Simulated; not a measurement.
## Run report: Al2O3, geometry relaxation (part 1 of 3)

- system: Al2O3 (P1, 40 atoms in the cell)
- method: DFT PBE, scalar-relativistic, plane waves, PAW, no spin polarisation

The structure derives from a Materials Project entry. It belongs to a series of runs on one base structure; here: the perfect supercell shaken and relaxed.

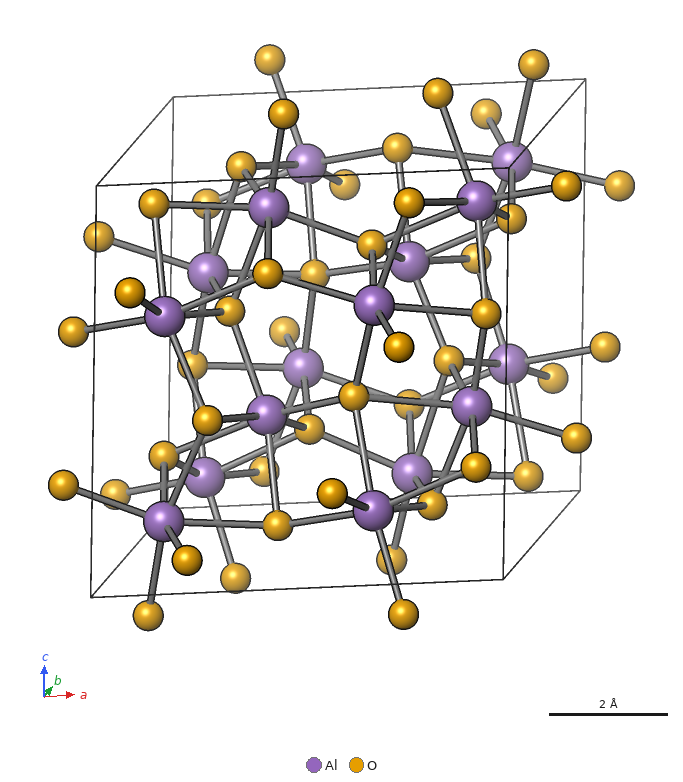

Figure 1. The structure as given in the input (ball-and-stick view of the cell of the calculation, set on other vectors, seen slightly off an axis; bonded neighbours outside the cell are drawn too).

### Input file
```yaml
crystal:
  lattice:
    - [-4.8085976127, -2.7762451261, 4.374911747]
    - [4.8085976127, -2.7762451261, 4.374911747]
    - [0.0, 5.5524902522, 4.374911747]
  atoms:
    - { symbol: Al, position: [0.1640329085, 0.1439873086, 0.1499705544] }
    - { symbol: Al, position: [0.6485075384, 0.6524854519, 0.1460160309] }
    - { symbol: Al, position: [0.6438660866, 0.1383091543, 0.6508393632] }
    - { symbol: Al, position: [0.1440881608, 0.650343559, 0.6456369267] }
    - { symbol: Al, position: [0.3517766533, 0.3529428096, 0.3576960619] }
    - { symbol: Al, position: [0.8506056805, 0.8472081033, 0.3455164016] }
    - { symbol: Al, position: [0.8529524989, 0.3607374914, 0.8450068101] }
    - { symbol: Al, position: [0.3552943804, 0.852333542, 0.8569619042] }
    - { symbol: Al, position: [0.6495342312, 0.6445124332, 0.6446640719] }
    - { symbol: Al, position: [0.1495731088, 0.1332995195, 0.6508608409] }
    - { symbol: Al, position: [0.1517576721, 0.64301949, 0.1424962214] }
    - { symbol: Al, position: [0.6534653258, 0.1526970141, 0.1498306462] }
    - { symbol: Al, position: [0.8567927237, 0.8371872629, 0.8552029351] }
    - { symbol: Al, position: [0.356921935, 0.3536652614, 0.8451725248] }
    - { symbol: Al, position: [0.3490615507, 0.8572868056, 0.3484339251] }
    - { symbol: Al, position: [0.8666129984, 0.35478201, 0.3427306364] }
    - { symbol: O, position: [0.4019266164, 0.5990614018, 0.7461238541] }
    - { symbol: O, position: [0.8993303269, 0.0986532556, 0.7492390609] }
    - { symbol: O, position: [0.8936662999, 0.6027935503, 0.2479230127] }
    - { symbol: O, position: [0.4047302996, 0.0940766715, 0.2436629089] }
    - { symbol: O, position: [0.3951837902, 0.2497805374, 0.6053331284] }
    - { symbol: O, position: [0.8959666224, 0.7546055448, 0.5935094152] }
    - { symbol: O, position: [0.9073415159, 0.2526683896, 0.0805288693] }
    - { symbol: O, position: [0.4052190434, 0.7457351491, 0.0974844482] }
    - { symbol: O, position: [0.5904845018, 0.7514227206, 0.4144207625] }
    - { symbol: O, position: [0.0961487804, 0.2512744879, 0.4087420174] }
    - { symbol: O, position: [0.103405614, 0.7438074784, 0.9068633349] }
    - { symbol: O, position: [0.6037335794, 0.2409675177, 0.9001795979] }
    - { symbol: O, position: [0.7390532071, 0.3984232059, 0.5852630861] }
    - { symbol: O, position: [0.2522057677, 0.8997358734, 0.5998960893] }
    - { symbol: O, position: [0.2472921134, 0.4061624213, 0.1014982122] }
    - { symbol: O, position: [0.7450071713, 0.8992106453, 0.0884586472] }
    - { symbol: O, position: [0.2574774005, 0.5928063532, 0.4043696969] }
    - { symbol: O, position: [0.7523921554, 0.099289608, 0.3993532507] }
    - { symbol: O, position: [0.7503697587, 0.5848585633, 0.9032420207] }
    - { symbol: O, position: [0.2435264359, 0.095178594, 0.8973603699] }
    - { symbol: O, position: [0.5869634131, 0.4013481169, 0.2488161397] }
    - { symbol: O, position: [0.0945397416, 0.9025661541, 0.2585743952] }
    - { symbol: O, position: [0.0916578538, 0.4079026362, 0.7579179068] }
    - { symbol: O, position: [0.6017076512, 0.9060881525, 0.7398908747] }
basis:
  ecutwfc: 420
  xc_grid: 2
kpoints:
  mp_grid: { grid: [2, 2, 2], shift: [0.5, 0.5, 0.5] }
hamiltonian:
  xc: pbe
scf:
  occupations: { method: gaussian, width: 0.02 }
output:
  forces: true
  stress: false
  eigenvalues: true
relax:
  adjacent_minimum: "off"
  f_tol: 0.03
  max_steps: 25
```

Command:
```bash
dft run input.yaml --threads 8 --pin off --max-ram 16384MiB --backend cpu --events-out ev --progress --plain --runs-dir out
```

### What the program printed
```
Engine: dft, aarch64-unknown-linux-gnu
Pseudopotentials: kind: paw
Pseudopotential: Al, paw, valence charge 3, recommended cutoff 420 eV (normal), Al.paw
Pseudopotential: O, paw, valence charge 6, recommended cutoff 420 eV (normal), O.paw
Functional definition: PBE
  parameter kappa = 0.804
  parameter beta = 0.06672455060314922
  exchange = pbe_x(kappa = kappa, mu = beta*pi^2/3)
  correlation = pbe_c(beta = beta)
Crystal: 40 atoms, lattice volume = 350.426 Å³
Basis set: ecut = 420 eV, 6831 PW (Γ), exchange–correlation on 96×96×96 points (8 copies of the dense FFT grid, shifted against one another)
Bands: 136, of which v1, the nominal top of the filled ones, is band 96 counted from 1 (95 counted from 0)
Symmetry: 1 space group operations
Space group: P1 (ITA 1), of the structure as read, at distance tolerance 7.1e-5 Å
k-points: 4 of 8 (time reversal used)
Non-local potential: Al, projectors of the file, l = 0: 2, l = 1: 2, l = 2: 1
Non-local potential: O, projectors of the file, l = 0: 2, l = 1: 2, l = 2: 1
PAW form: soft (Blöchl's): semilocal exchange-correlation on the pseudo side does not see the compensation charge
PAW one-centre angular grid: Al, 110 points (default); XC on 64 Gauss nodes
PAW one-centre angular grid: O, 110 points (default); XC on 64 Gauss nodes
Initial density: superposition of atomic densities (neutral atoms: chi_scale 0, normalization atom), corrected by the library's trained network
Initial wavefunctions: pseudopotential atomic-orbital guess
Functional: x = pbe(κ = 0.804, μ = 0.2195149727645171), c = pbe(β = 0.06672455060314922)
SCF iter   1: F=—  HF=-22276.735580 eV  |F-HF|=—  |Δ(HF+E_count)|=         —  Δρ=1.75e-3  dr2=6.14e-3  ethr=1.77e-3  ⟨swp⟩=7.0  Hψ=2606  notcnv=0  defer=55
preconditioner: auto → Resta (q_TF=auto, 2.468 Å⁻¹)  ε∞=3.6  [insulator: Δε(μ)=6.532 eV  Ē_g=17.119 eV  σ=0.020 eV  W_gap=1.00  n_scr=86 (ndim 8)  ℏωp=27.5 eV  f_vac=0.000  D(μ)=0.00/eV (n_scr^D=0)  ε∞_Penn≈3.6]
SCF iter   2: F=—  HF=-22276.740649 eV  |F-HF|=—  |Δ(HF+E_count)|=   5.07e-3  Δρ=9.29e-4  dr2=1.50e-3  ethr=3.20e-6  ⟨swp⟩=2.0  Hψ=1032  notcnv=0  defer=138
SCF iter   3: F=—  HF=-22276.743046 eV  |F-HF|=—  |Δ(HF+E_count)|=   2.40e-3  Δρ=2.93e-4  dr2=2.36e-4  ethr=7.79e-7  ⟨swp⟩=2.0  Hψ=696  notcnv=0  defer=138
iter 4 did not close the SCF: its close was put off for the readings that it lacked (scf_convergence_deferred on its scf_iter line)
SCF iter   4: F=-22276.743131 eV  HF=-22276.743130 eV  |F-HF|=1.88e-6  |Δ(HF+E_count)|=   8.31e-5  Δρ=7.95e-5  dr2=1.47e-5  ethr=1.23e-7  ⟨swp⟩=2.0  Hψ=714  notcnv=0  defer=138
iter 5 did not close the SCF: its close was put off for the readings that it lacked (scf_convergence_deferred on its scf_iter line)
SCF iter   5: F=-22276.743135 eV  HF=-22276.743134 eV  |F-HF|=5.64e-7  |Δ(HF+E_count)|=   4.49e-6  Δρ=2.45e-5  dr2=1.48e-6  ethr=7.67e-9  ⟨swp⟩=2.0  Hψ=693  notcnv=0  defer=138
SCF iter   6: F=-22276.743135 eV  HF=-22276.743135 eV  |F-HF|=7.23e-8  |Δ(HF+E_count)|=   9.11e-7  Δρ=8.12e-6  dr2=1.53e-7  ethr=7.73e-10  ⟨swp⟩=13.0  Hψ=3114  notcnv=0
SCF 1 converged in 6 iterations: F = -22276.743135 eV  dr2 = 1.53e-7
  greatest PAW one-centre occupation: 0.860 electrons in one spin orbital (limit 2), on the O atom at site 34 (counted from 0), in its partial waves of l = 0
relax step   1: F+E_penalty+E_count = -22276.74313483 eV  Δ(F+E_penalty+E_count) = +0.000e0 eV  max|allowed force component| = 2.380e0 eV/Å  Δτ_max = 0.0000 Å  (6 SCF iters, dr2 threshold 2.25e-5 eV, accepted)
Initial density: handed on by an earlier stage of this run
Initial wavefunctions: those handed on with the density
iter 1 solved again at ethr=1.03e-4 eV; its pass at ethr=3.10e-3 eV (dr2=1.98e-1 eV) is discarded
SCF iter   1: F=—  HF=-22277.950643 eV  |F-HF|=—  |Δ(HF+E_count)|=         —  Δρ=7.31e-3  dr2=1.99e-1  ethr=1.03e-4  ⟨swp⟩=1.2  Hψ=1808  notcnv=0  defer=140
preconditioner: auto → Resta (q_TF=auto, 2.468 Å⁻¹)  ε∞=3.6  [insulator: Δε(μ)=6.796 eV  Ē_g=17.210 eV  σ=0.020 eV  W_gap=1.00  n_scr=86 (ndim 8)  ℏωp=27.5 eV  f_vac=0.000  D(μ)=0.00/eV (n_scr^D=0)  ε∞_Penn≈3.6]
SCF iter   2: F=—  HF=-22277.898253 eV  |F-HF|=—  |Δ(HF+E_count)|=   5.24e-2  Δρ=3.68e-3  dr2=5.31e-2  ethr=1.03e-4  ⟨swp⟩=3.2  Hψ=728  notcnv=0  defer=140
SCF iter   3: F=—  HF=-22277.882789 eV  |F-HF|=—  |Δ(HF+E_count)|=   1.55e-2  Δρ=1.36e-3  dr2=5.06e-3  ethr=2.77e-5  ⟨swp⟩=3.0  Hψ=760  notcnv=0  defer=140
SCF iter   4: F=—  HF=-22277.881573 eV  |F-HF|=—  |Δ(HF+E_count)|=   1.22e-3  Δρ=3.39e-4  dr2=3.47e-4  ethr=2.63e-6  ⟨swp⟩=2.0  Hψ=816  notcnv=0  defer=140
SCF iter   5: F=-22277.881530 eV  HF=-22277.881540 eV  |F-HF|=9.70e-6  |Δ(HF+E_count)|=   3.32e-5  Δρ=9.08e-5  dr2=2.38e-5  ethr=5.21e-8  ⟨swp⟩=14.8  Hψ=3429  notcnv=0
SCF 2 converged in 5 iterations: F = -22277.881530 eV  dr2 = 2.38e-5
  greatest PAW one-centre occupation: 0.859 electrons in one spin orbital (limit 2), on the O atom at site 34 (counted from 0), in its partial waves of l = 0
relax step   2: F+E_penalty+E_count = -22277.88153045 eV  Δ(F+E_penalty+E_count) = -1.138e0 eV  max|allowed force component| = 1.241e0 eV/Å  Δτ_max = 0.0976 Å  (5 SCF iters, dr2 threshold 1.00e-4 eV, accepted)
SCF iter   1: F=—  HF=-22278.515934 eV  |F-HF|=—  |Δ(HF+E_count)|=         —  Δρ=7.79e-3  dr2=2.12e-1  ethr=9.01e-4  ⟨swp⟩=4.0  Hψ=1279  notcnv=0  defer=140
preconditioner: auto → Resta (q_TF=auto, 2.468 Å⁻¹)  ε∞=3.5  [insulator: Δε(μ)=6.944 eV  Ē_g=17.234 eV  σ=0.020 eV  W_gap=1.00  n_scr=86 (ndim 8)  ℏωp=27.5 eV  f_vac=0.000  D(μ)=0.00/eV (n_scr^D=0)  ε∞_Penn≈3.5]
SCF iter   2: F=—  HF=-22278.452366 eV  |F-HF|=—  |Δ(HF+E_count)|=   6.36e-2  Δρ=3.99e-3  dr2=5.74e-2  ethr=1.11e-4  ⟨swp⟩=2.0  Hψ=648  notcnv=0  defer=140
SCF iter   3: F=—  HF=-22278.434725 eV  |F-HF|=—  |Δ(HF+E_count)|=   1.76e-2  Δρ=1.34e-3  dr2=4.27e-3  ethr=2.99e-5  ⟨swp⟩=3.0  Hψ=728  notcnv=0  defer=140
SCF iter   4: F=—  HF=-22278.433797 eV  |F-HF|=—  |Δ(HF+E_count)|=   9.28e-4  Δρ=3.93e-4  dr2=3.67e-4  ethr=2.22e-6  ⟨swp⟩=2.5  Hψ=741  notcnv=0  defer=140
SCF iter   5: F=-22278.433781 eV  HF=-22278.433793 eV  |F-HF|=1.22e-5  |Δ(HF+E_count)|=   3.50e-6  Δρ=8.88e-5  dr2=2.66e-5  ethr=5.02e-8  ⟨swp⟩=14.8  Hψ=3666  notcnv=0
SCF 3 converged in 5 iterations: F = -22278.433781 eV  dr2 = 2.66e-5
  greatest PAW one-centre occupation: 0.858 electrons in one spin orbital (limit 2), on the O atom at site 18 (counted from 0), in its partial waves of l = 0
relax step   3: F+E_penalty+E_count = -22278.43378108 eV  Δ(F+E_penalty+E_count) = -5.523e-1 eV  max|allowed force component| = 2.492e-2 eV/Å  Δτ_max = 0.0687 Å  (5 SCF iters, dr2 threshold 9.63e-5 eV, accepted)
iter 1 solved again at ethr=1.37e-8 eV; its pass at ethr=3.10e-3 eV (dr2=2.64e-5 eV) is discarded
SCF iter   1: F=—  HF=-22278.434391 eV  |F-HF|=—  |Δ(HF+E_count)|=         —  Δρ=8.85e-5  dr2=2.64e-5  ethr=1.37e-8  ⟨swp⟩=1.0  Hψ=1288  notcnv=0
preconditioner: auto → Resta (q_TF=auto, 2.468 Å⁻¹)  ε∞=3.5  [insulator: Δε(μ)=6.949 eV  Ē_g=17.229 eV  σ=0.020 eV  W_gap=1.00  n_scr=86 (ndim 8)  ℏωp=27.5 eV  f_vac=0.000  D(μ)=0.00/eV (n_scr^D=0)  ε∞_Penn≈3.5]
SCF iter   2: F=—  HF=-22278.433791 eV  |F-HF|=—  |Δ(HF+E_count)|=   6.00e-4  Δρ=3.91e-5  dr2=6.09e-6  ethr=1.37e-8  ⟨swp⟩=2.5  Hψ=716  notcnv=0
SCF iter   3: F=—  HF=-22278.433792 eV  |F-HF|=—  |Δ(HF+E_count)|=   9.52e-7  Δρ=2.14e-5  dr2=2.06e-6  ethr=3.17e-9  ⟨swp⟩=2.0  Hψ=697  notcnv=0
SCF iter   4: F=-22278.433793 eV  HF=-22278.433793 eV  |F-HF|=5.15e-8  |Δ(HF+E_count)|=   6.05e-7  Δρ=5.84e-6  dr2=7.90e-8  ethr=5.21e-11  ⟨swp⟩=6.0  Hψ=2541  notcnv=0
SCF 4 converged in 4 iterations: F = -22278.433793 eV  dr2 = 7.90e-8
  greatest PAW one-centre occupation: 0.858 electrons in one spin orbital (limit 2), on the O atom at site 33 (counted from 0), in its partial waves of l = 0
relax step   4: F+E_penalty+E_count = -22278.43379280 eV  Δ(F+E_penalty+E_count) = -1.172e-5 eV  max|allowed force component| = 2.460e-2 eV/Å  Δτ_max = 0.0000 Å  (4 SCF iters, accepted)
```

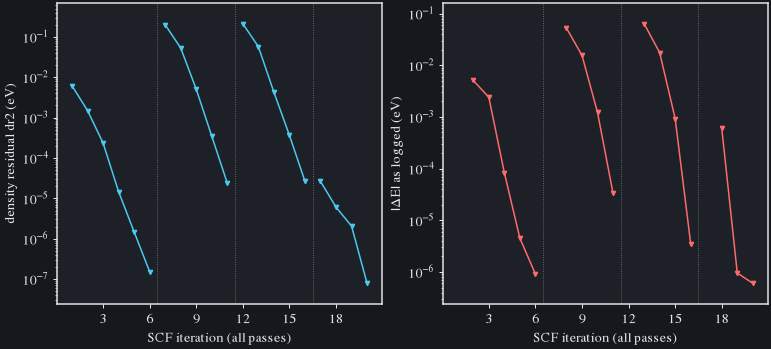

Figure 2. Convergence of the self-consistent field: density residual dr2 and size of the energy change against the SCF iteration. The dotted lines part the SCF passes of the relaxation: geometry steps, rejected trials and re-solves on a re-selected basis. The passes take 6, 5, 5 and 4 iterations.

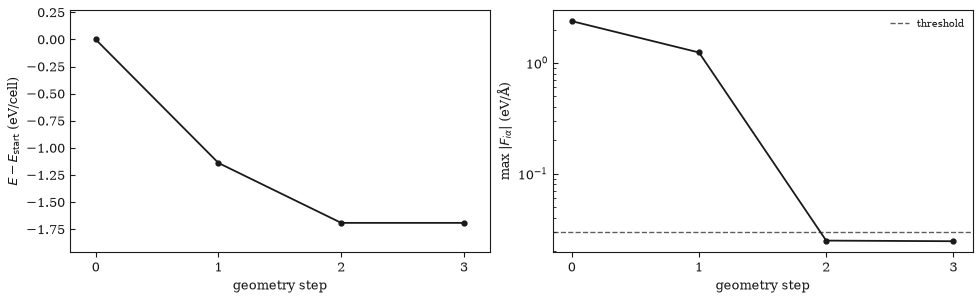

Figure 3. Progress of the relaxation, step by step (the first geometry is step 0 here and step 1 in the log).

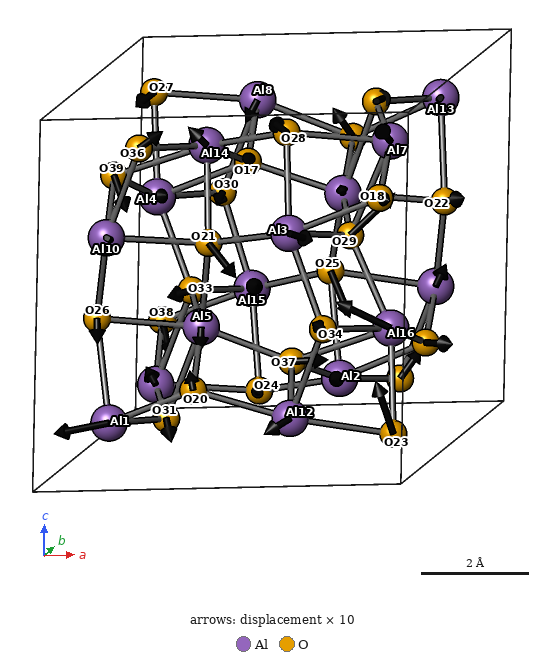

Figure 4. The starting structure with the displacements as black arrows, magnified 10 times (ball-and-stick view of the cell of the calculation, seen slightly off an axis). The largest moves, 0.12 Å, are those of Al1, Al16 and O29. By element the largest moves are O 0.12 Å, Al 0.12 Å. The cell doesn't change. Among the contacts that change: Al10–O39 2.136 → 1.992 Å, Al16–O37 2.127 → 1.993 Å, Al3–O40 1.752 → 1.875 Å, Al1–O23 1.998 → 1.875 Å. Among the angles that change: O23–Al1–O36 93.0° → 101.1°, Al11–O19–Al16 112.4° → 120.3°, O29–Al16–O37 83.0° → 90.7°. The space group (tolerance 0.01 Å) goes from P1 (No. 1) to R-3c (No. 167). After 3 geometry steps the energy has fallen by 1.691 eV per cell of the calculation. The largest force component goes from 2.4 to 0.025 eV/Å. (Atoms are counted from 1 in the order of the input.)

Time and hardware: the PBE relaxation behind this (40 atoms in its input) took 20 s (wall time) on 8 threads of Arm Neoverse V1, with a peak memory of 1.1 GiB. The host was shared, so the time is rough. The program was a development build.
